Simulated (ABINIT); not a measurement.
# Li₂O and Li₂S side by side

Li₂O and Li₂S in one structure type (Fm3̄m), both calculated in ABINIT with the LDA functional. They differ in one element alone, O and S, which stand in one column of the periodic table. Each panel has its zero at its own valence-band top.

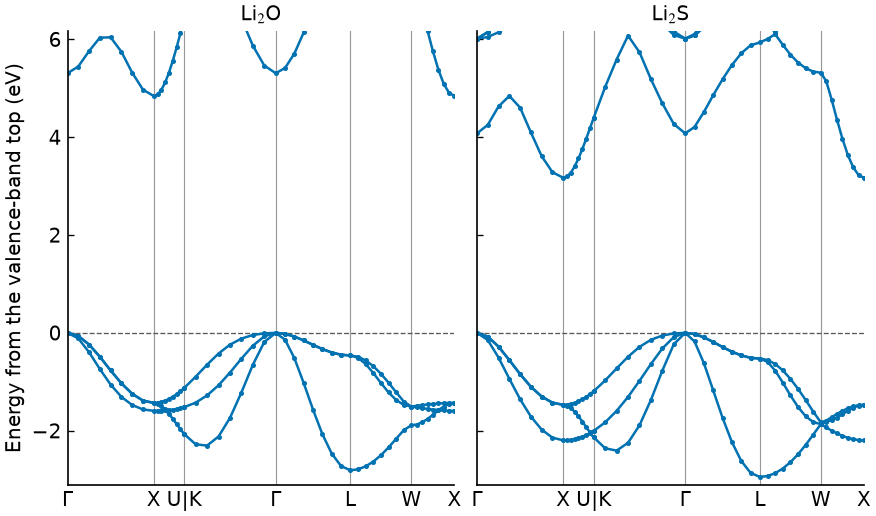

| compound | a (Å) | gap on the path (eV) | kind | valence top | conduction bottom |
| --- | --- | --- | --- | --- | --- |
| Li₂O | 4.61 | 4.84 | indirect | Γ | X |
| Li₂S | 5.69 | 3.17 | indirect | Γ | X |

From Li₂O to Li₂S the gap falls, from 4.84 to 3.17 eV. Both gaps are indirect on this path.

Wall times in the study that this comes from, which may hold more runs than are used here (ABINIT, LDA, 3 atoms), on shared hosts:

| run | formula | k-mesh | cutoff | hardware | wall time |
| --- | --- | --- | --- | --- | --- |
| SCF | Li2O | 8×8×8 | 36 Ha | 4 MPI ranks of Arm Neoverse V1 | 6.9 s |
| bands | Li2O | – | 36 Ha | 4 MPI ranks of Arm Neoverse V1 | 4.9 s |
| SCF | Li2S | 6×6×6 | 33 Ha | 1 thread of Arm Neoverse V1 | 12 s |
| bands | Li2S | – | 33 Ha | 1 thread of Arm Neoverse V1 | 22 s |

Each time is that of one step. Some steps read the files of earlier runs, which need not all be listed here.
